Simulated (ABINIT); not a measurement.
# A GW run on NaCoO2 (P6_3/mmc) in ABINIT, with inputs changed

Aim: change inputs of a GW run on NaCoO2 (P6_3/mmc) and see what moves.

Main program and level: ABINIT 10.8.3; LDA and many-body steps on it, plane waves.

**1. The starting structure**

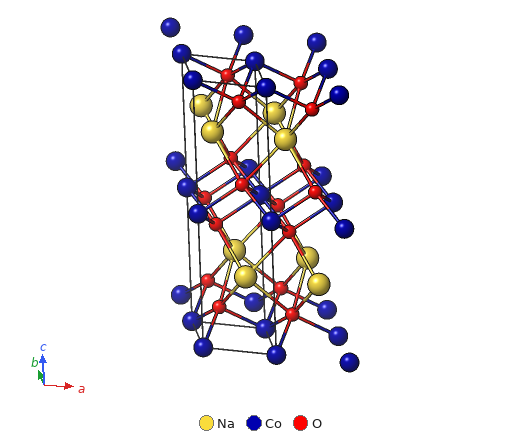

The cell as given, slightly off an axis (sodium yellow, cobalt blue, oxygen red). 2×2×1 cells are drawn. Bonds to atoms that aren't drawn are left out. Some periodic images of atoms are drawn too.

The cell and positions are those that the Materials Project relaxed with its own functionals (PBE, PBE+U or r2SCAN), kept fixed.

**2. Screening, 3×3×1 mesh, 106 bands, screening to 114.3 eV**

This step: ABINIT 10.8.3; RPA screening on LDA, plane waves, norm-conserving pseudopotentials.

The RPA dielectric matrix is built and inverted for each q.

run.abi

```
acell 3*1.0 Angstrom
rprim 
  2.877190663968 0.000000000007 0.000000000000
  -1.438595331990 2.491720206524 0.000000000000
  0.000000000000 0.000000000000 10.389859300000
ntypat 3
znucl 11 27 8
natom 8
typat 1 1 2 2 3 3 3 3
xred 
  0.666666666667 0.333333333333 0.250000000000
  0.333333333333 0.666666666667 0.750000000000
  -0.000000000000 -0.000000000000 0.500000000000
  -0.000000000000 -0.000000000000 0.000000000000
  0.333333333333 0.666666666667 0.404821040000
  0.666666666667 0.333333333333 0.595178960000
  0.666666666667 0.333333333333 0.904821040000
  0.333333333333 0.666666666667 0.095178960000
pp_dirpath "pseudos"
pseudos "Na.upf, Co.upf, O.upf"
ecut 42
ngkpt 3 3 1
nshiftk 1
shiftk 0 0 0
kptopt 1
chksymbreak 0
istwfk *1
occopt 1
irdwfk 1
optdriver 3
nband 106
ecuteps 4.2
inclvkb 2
awtr 1
symchi 1
indata_prefix "in"
outdata_prefix "out"
tmpdata_prefix "tmp"
```

Launch:

```bash
$ OMP_NUM_THREADS=1 mpirun -n 4 abinit run.abi > log
```

The log of the run:

```text
.Version 10.8.3 of ABINIT. v10.8.2 released Aug 2026.

 Symmetries : space group P6_3/m m c (#194); Bravais hP (primitive hexag.)
[... echo of the input left out ...]
== DATASET  1 ==================================================================
-   mpi_nproc: 4, omp_nthreads: 1 (-1 if OMP is not activated)

--- !DatasetInfo
iteration_state: {dtset: 1, }
dimensions: {natom: 8, nkpt: 3, mband: 106, nsppol: 1, nspinor: 1, nspden: 1, mpw: 6582, }
cutoff_energies: {ecut:  42.0, pawecutdg:  -1.0, }
electrons: {nelect:   7.60000000E+01, charge:   0.00000000E+00, occopt:   1.00000000E+00, tsmear:   1.00000000E-02, }

 SCREENING: Calculation of the susceptibility and dielectric matrices

 Based on a program developped by R.W. Godby, V. Olevano, G. Onida, and L. Reining.
 Incorporated in ABINIT by V. Olevano, G.-M. Rignanese, and M. Torrent.
.Using double precision arithmetic ; gwpc =  8

[... cell and pseudopotentials left out ...]
--------------------------------------------------------------------------------

 ==== K-mesh for the wavefunctions ====
 Number of points in the irreducible wedge :     3
[... list of points left out ...]
 Together with 24 symmetry operations and time-reversal symmetry
 yields     9 points in the full Brillouin Zone.

 ==== Q-mesh for the screening function ====
 Number of points in the irreducible wedge :     3
[... list of points left out ...]
 Together with 24 symmetry operations and time-reversal symmetry
 yields     9 points in the full Brillouin Zone.

 setmesh: FFT mesh size selected  =    24x   24x   80
          total number of points  =        46080

 vcoul_init : cutoff-mode = AUXILIARY_FUNCTION
 q-points for optical limit:   1
     1)      0.000010    0.000020    0.000030

- screening: taking advantage of time-reversal symmetry
- Maximum band index for partially occupied states nbvw = 38
- Remaining bands to be divided among processors   nbcw = 68
- Number of bands treated by each node ~17

 Number of electrons calculated from density =   76.0000; Expected =   76.0000
 average of density, n =  0.151196
 r_s =    1.1645
 omega_plasma =   37.5081 [eV]

 calculating chi0 at frequencies [eV] :
  1    0.000000E+00    0.000000E+00
  2    0.000000E+00    3.750812E+01

--------------------------------------------------------------------------------
  q-point number  1        q = ( 0.000000, 0.000000, 0.000000) [r.l.u.]
--------------------------------------------------------------------------------
[... chi0 elements left out ...]
 For q-point:  0.000010 0.000020 0.000030
  dielectric constant =   9.2862
  dielectric constant without local fields =   9.8605

  Average fulfillment of the sum rule on Im[epsilon] for q-point    1 :     40.61  [%]
[... wings left out ...]
  q-point number  2        q = ( 0.333333, 0.000000, 0.000000) [r.l.u.]
--------------------------------------------------------------------------------
[... chi0 elements left out ...]
  Average fulfillment of the sum rule on Im[epsilon] for q-point    2 :     37.32  [%]

 [... 1 further q-points ...]
```

Run time: 23 s. Hardware: 4 MPI ranks of Intel Xeon 6975P-C (Granite Rapids), shared host; peak memory 1.1 GiB.

Numbers from this step:

```
ε∞ with local fields, on this mesh, along the program's q direction : 9.286
the same without local fields                                       : 9.861
plasma frequency                                                    : 37.51 eV
plane waves in the screening matrix                                 : 229
```

Local fields lower ε∞ by 6 %. On a Γ-centred mesh this coarse the value itself is usually too large, while a short band sum pulls it down.

**3. Base**

The self-energy is evaluated for the states that the input lists, and the levels follow from it, in one-shot runs by the linearised quasiparticle equation.

This step: G0W0 on LDA, plane waves, norm-conserving pseudopotentials.

run.abi: that of step 2 with these lines changed.

```diff
@@ -29,8 +29,17 @@
 irdwfk 1
-optdriver 3
+optdriver 4
 nband 106
+gwcalctyp 0
+ecutsigx 42
+symsigma 1
+nkptgw 2
+kptgw 
+  0.0000000000 0.0000000000 0.0000000000
+  0.3333333333 0.0000000000 0.0000000000
+bdgw 
+  37 40
+  37 40
 ecuteps 4.2
-inclvkb 2
-awtr 1
-symchi 1
+irdscr 1
+ppmodel 1
 indata_prefix "in"
```

The log of the run:

```text
.Version 10.8.3 of ABINIT. v10.8.2 released Aug 2026.

 Symmetries : space group P6_3/m m c (#194); Bravais hP (primitive hexag.)
[... echo of the input left out ...]
== DATASET  1 ==================================================================
-   mpi_nproc: 4, omp_nthreads: 1 (-1 if OMP is not activated)

--- !DatasetInfo
iteration_state: {dtset: 1, }
dimensions: {natom: 8, nkpt: 3, mband: 106, nsppol: 1, nspinor: 1, nspden: 1, mpw: 6582, }
cutoff_energies: {ecut:  42.0, pawecutdg:  -1.0, }
electrons: {nelect:   7.60000000E+01, charge:   0.00000000E+00, occopt:   1.00000000E+00, tsmear:   1.00000000E-02, }

 SIGMA: Calculation of the GW corrections

 Based on a program developped by R.W. Godby, V. Olevano, G. Onida, and L. Reining.
 Incorporated in ABINIT by V. Olevano, G.-M. Rignanese, and M. Torrent.
.Using double precision arithmetic ; gwpc =  8

[... cell and pseudopotentials left out ...]
--------------------------------------------------------------------------------

 ==== K-mesh for the wavefunctions ====
 Number of points in the irreducible wedge :     3
[... list of points left out ...]
 Together with 24 symmetry operations and time-reversal symmetry
 yields     9 points in the full Brillouin Zone.

 ==== Q-mesh for screening function ====
 Number of points in the irreducible wedge :     3
[... list of points left out ...]
 Together with 24 symmetry operations and time-reversal symmetry
 yields     9 points in the full Brillouin Zone.

 vcoul_init : cutoff-mode = AUXILIARY_FUNCTION
 q-points for optical limit:   1
     1)      0.000010    0.000020    0.000030
 setmesh: FFT mesh size selected  =    27x   27x  120
          total number of points  =        87480

 Number of electrons calculated from density =   76.0000; Expected =   76.0000
 average of density, n =  0.151196
 r_s =    1.1645
 omega_plasma =   37.5081 [eV]

 === KS Band Gaps ===
  >>>> For spin  1
   Minimum direct gap =   0.9219 [eV], located at k-point      :   0.3333  0.0000  0.0000
   Fundamental gap    =   0.8287 [eV], Top of valence bands at :   0.0000  0.0000  0.0000
                                       Bottom of conduction at :   0.3333  0.0000  0.0000
 SIGMA fundamental parameters:
 PLASMON POLE MODEL  1
 number of plane-waves for SigmaX                 6483
 number of plane-waves for SigmaC and W            229
 number of plane-waves for wavefunctions          6483
 number of bands                                   106
 number of independent spin polarizations            1
 number of spinorial components                      1
 number of k-points in IBZ                           3
 number of q-points in IBZ                           3
 number of symmetry operations                      24
 number of k-points in BZ                            9
 number of q-points in BZ                            9
 number of frequencies for dSigma/dE                 9
 frequency step for dSigma/dE [eV]                0.25
 number of omega for Sigma on real axis              0
 max omega for Sigma on real axis  [eV]           0.00
 zcut for avoiding poles [eV]                     0.10

 EPSILON^-1 parameters (SCR file):
 dimension of the eps^-1 matrix on file            229
 dimension of the eps^-1 matrix used               229
 number of plane-waves for wavefunctions          6483
 number of bands                                   106
 number of q-points in IBZ                           3
 number of frequencies                               2
 number of real frequencies                          1
 number of imag frequencies                          1

 matrix elements of self-energy operator (all in [eV])

 Perturbative Calculation

--- !SelfEnergy_ee
iteration_state: {dtset: 1, }
kpoint     : [   0.000,    0.000,    0.000, ]
spin       : 1
KS_gap     :    1.808
QP_gap     :    2.841
Delta_QP_KS:    1.034
data: !SigmaeeData |
     Band     E0 <VxcDFT>   SigX SigC(E0)      Z dSigC/dE  Sig(E)    E-E0       E
       37   6.241 -27.669 -34.977   7.968   0.721  -0.388 -27.194   0.476   6.716
       38   6.456 -27.669 -34.797   7.780   0.723  -0.383 -27.198   0.471   6.927
       39   8.264 -27.210 -21.716  -3.422   0.726  -0.377 -25.705   1.505   9.769
       40   8.264 -27.210 -21.716  -3.422   0.726  -0.377 -25.705   1.505   9.769

--- !SelfEnergy_ee
iteration_state: {dtset: 1, }
kpoint     : [   0.333,    0.000,    0.000, ]
spin       : 1
KS_gap     :    0.922
QP_gap     :    1.896
Delta_QP_KS:    0.974
data: !SigmaeeData |
     Band     E0 <VxcDFT>   SigX SigC(E0)      Z dSigC/dE  Sig(E)    E-E0       E
       37   6.262 -28.726 -36.242   8.223   0.717  -0.395 -28.219   0.507   6.769
       38   6.363 -28.756 -36.284   8.231   0.718  -0.393 -28.251   0.505   6.867
       39   7.285 -26.933 -20.826  -4.096   0.735  -0.360 -25.454   1.479   8.763
       40   7.677 -27.640 -21.766  -3.805   0.729  -0.371 -26.131   1.509   9.185

== END DATASET(S) ==============================================================
================================================================================

 -outvars: echo values of variables after computation  --------
           etotal      0.0000000000E+00
            nband         106
             nkpt           3
          spgroup         194
 [... the other variables as echoed above ...]

 Calculation completed.
```

Elapsed: 6.4 s, on 4 MPI ranks; peak memory 0.72 GiB.

This step gave:

| Item | Value |
| --- | --- |
| G0W0 gap on the points computed | 1.836 eV |
| starting gap on the mesh | 0.8289 eV |
| k of the valence top | 0, 0, 0 |
| k of the conduction bottom | 0.3333, 0, 0 |
| Z at the valence top | 0.723 |
| Z at the conduction bottom | 0.735 |
| least direct G0W0 gap on the computed points | 1.896 eV |

The gap on the mesh goes from 0.83 eV to 1.84 eV, a correction of +1.01 eV.

**4. Exchange cutoff**

run.abi: that of step 3 with these lines changed.

```diff
@@ -32,3 +32,3 @@
 gwcalctyp 0
-ecutsigx 42
+ecutsigx 12.6
 symsigma 1
```

The log of the run:

```text
.Version 10.8.3 of ABINIT. v10.8.2 released Aug 2026.

 Symmetries : space group P6_3/m m c (#194); Bravais hP (primitive hexag.)
[... echo of the input left out ...]
== DATASET  1 ==================================================================
-   mpi_nproc: 4, omp_nthreads: 1 (-1 if OMP is not activated)

--- !DatasetInfo
iteration_state: {dtset: 1, }
dimensions: {natom: 8, nkpt: 3, mband: 106, nsppol: 1, nspinor: 1, nspden: 1, mpw: 6582, }
cutoff_energies: {ecut:  42.0, pawecutdg:  -1.0, }
electrons: {nelect:   7.60000000E+01, charge:   0.00000000E+00, occopt:   1.00000000E+00, tsmear:   1.00000000E-02, }

 SIGMA: Calculation of the GW corrections

 Based on a program developped by R.W. Godby, V. Olevano, G. Onida, and L. Reining.
 Incorporated in ABINIT by V. Olevano, G.-M. Rignanese, and M. Torrent.
.Using double precision arithmetic ; gwpc =  8

[... cell and pseudopotentials left out ...]
--------------------------------------------------------------------------------

 ==== K-mesh for the wavefunctions ====
 Number of points in the irreducible wedge :     3
[... list of points left out ...]
 Together with 24 symmetry operations and time-reversal symmetry
 yields     9 points in the full Brillouin Zone.

 ==== Q-mesh for screening function ====
 Number of points in the irreducible wedge :     3
[... list of points left out ...]
 Together with 24 symmetry operations and time-reversal symmetry
 yields     9 points in the full Brillouin Zone.

 vcoul_init : cutoff-mode = AUXILIARY_FUNCTION
 q-points for optical limit:   1
     1)      0.000010    0.000020    0.000030
 setmesh: FFT mesh size selected  =    24x   24x   90
          total number of points  =        51840

 Number of electrons calculated from density =   76.0000; Expected =   76.0000
[...]
number of omega for Sigma on real axis              0
 max omega for Sigma on real axis  [eV]           0.00
 zcut for avoiding poles [eV]                     0.10

 EPSILON^-1 parameters (SCR file):
 dimension of the eps^-1 matrix on file            229
 dimension of the eps^-1 matrix used               229
 number of plane-waves for wavefunctions          6483
 number of bands                                   106
 number of q-points in IBZ                           3
 number of frequencies                               2
 number of real frequencies                          1
 number of imag frequencies                          1

 matrix elements of self-energy operator (all in [eV])

 Perturbative Calculation

--- !SelfEnergy_ee
iteration_state: {dtset: 1, }
kpoint     : [   0.000,    0.000,    0.000, ]
spin       : 1
KS_gap     :    1.808
QP_gap     :    2.645
Delta_QP_KS:    0.837
data: !SigmaeeData |
     Band     E0 <VxcDFT>   SigX SigC(E0)      Z dSigC/dE  Sig(E)    E-E0       E
       37   6.241 -27.669 -32.613   7.968   0.721  -0.388 -25.490   2.179   8.420
       38   6.456 -27.669 -32.524   7.780   0.723  -0.383 -25.553   2.116   8.572
       39   8.264 -27.210 -19.722  -3.422   0.726  -0.377 -24.257   2.953  11.216
[...]
--- !SelfEnergy_ee
iteration_state: {dtset: 1, }
kpoint     : [   0.333,    0.000,    0.000, ]
spin       : 1
KS_gap     :    0.922
QP_gap     :    1.764
Delta_QP_KS:    0.843
data: !SigmaeeData |
     Band     E0 <VxcDFT>   SigX SigC(E0)      Z dSigC/dE  Sig(E)    E-E0       E
[...]
39   7.285 -26.933 -18.614  -4.096   0.735  -0.360 -23.828   3.105  10.390
       40   7.677 -27.640 -19.577  -3.805   0.729  -0.371 -24.535   3.106  10.782

== END DATASET(S) ==============================================================
================================================================================

 -outvars: echo values of variables after computation  --------
           etotal      0.0000000000E+00
            nband         106
             nkpt           3
          spgroup         194
 [... the other variables as echoed above ...]

 Calculation completed.
```

Run time: 6 s. Hardware: 4 MPI ranks; peak memory 0.36 GiB; 23 s of CPU time.

This step gave:

- G0W0 gap on the points computed: 1.765 eV
- starting gap on the mesh: 0.8289 eV
- k of the valence top: 0.3333, 0, 0
- k of the conduction bottom: 0.3333, 0, 0
- Z at the valence top: 0.718
- Z at the conduction bottom: 0.735
- least direct G0W0 gap on the computed points: 1.765 eV

**5. The runs together**

Times are wall times on 4 MPI ranks of Intel Xeon 6975P-C (Granite Rapids), shared host, good to a factor of about two. A run's time includes the screening step that it read.

```
            run   mesh  bands  screening cutoff (eV)  DFT gap (eV)  gap on the mesh (eV)  direct (eV)  ε∞ used  time
           base  3×3×1    106                  114.3         0.829                 1.836        1.896     9.29  29 s
exchange cutoff  3×3×1    106                  114.3         0.829                 1.765        1.765     9.29  29 s
```

**6. Outcome**

```
base            : 1.836 eV
exchange cutoff : 1.765 eV
known limits    : not at the basis limit; no spin polarisation; d states lean on the start; coarse k mesh
```

**Reading.** Exchange cutoff: −0.071 eV against base (keys changed: ecutsigx). Bands and cutoff are finite, so the gap is not at the basis limit. The miss can reach some tenths of an eV and take either sign; the mesh is an error of its own. In the G0W0 runs levels were corrected at 2 k points alone, so a gap called «on the mesh» is the least over those, and an edge elsewhere would be missed. A denser mesh or path gives a starting gap of 0.60 eV: the GW mesh misses a band edge, so its gaps are not the fundamental one. The 3×3×1 mesh is coarse for this cell, which bears on the long-range parts of exchange and screening. The runs have no spin polarisation. For a closed low-spin shell that is the natural state; where a d or f shell is open it is a constraint, and the gap is then not the crystal's own. With d states at the gap, one-shot GW leans hard on its start.

[Paths, hosts, dates, memory and timing lines, banners, echoed tables and standing remarks are left out of the program output.]

[Logs are printed without paths, hosts, clocks, repeated set-up lines and the standing remarks that a program may print on its own settings, such as how far it seeks lower states.]

[Runs of the session that timed out or met a known fault of the program may be left out.]

[Hosts, paths, dates, database ids (printed as entryN), source tags and the programs' standing remarks are cut or masked in the printed files.]

[G0W0 gaps are taken among the corrected bands and points alone; a level outside them can change the order at an edge.]

[Where the unnamed code stands beside ABINIT at settings called matched, ABINIT's density can come from a denser mesh and the files from another edition; pairs whose starting gaps differed by over 0.03 eV were left out, so agreement reads better than it is.]
